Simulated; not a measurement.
# Phonons of Ir with LDA and PBE

Iridium (Ir, space group Fm3̄m, No. 225). Each set was computed at the lattice constants that its functional gives at zero pressure. Both runs share their settings: phonons by linear response on a 4 × 4 × 4 mesh of wavevectors (a plane-wave cutoff of 420 eV and 24 × 24 × 24 k-points).

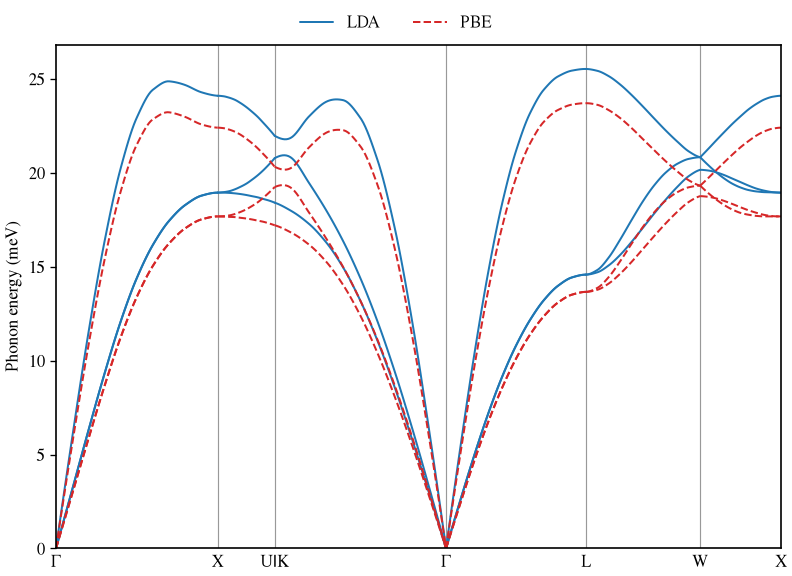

| functional | lattice constants | highest frequency on the path |
| --- | --- | --- |
| LDA | a = 3.811 Å | 25.5 meV |
| PBE | a = 3.871 Å | 23.7 meV |

LDA has the smaller cell and the higher top frequency, PBE the larger cell and the lower: 4.8 % more volume goes with a top frequency 7.1 % lower. At X the lowest branch lies at 18.9 meV (LDA) and 17.7 meV (PBE).

Wall times of the underlying runs (DFPT phonons, Ir, 1 atom, k-mesh 24×24×24, cutoff 420 eV, q-mesh 4×4×4), on shared hosts:

| level | hardware | wall time |
| --- | --- | --- |
| LDA | 4 threads of Arm Neoverse V1 | 5.1 min |
| PBE | 4 threads of Arm Neoverse V2 | 4.2 min |
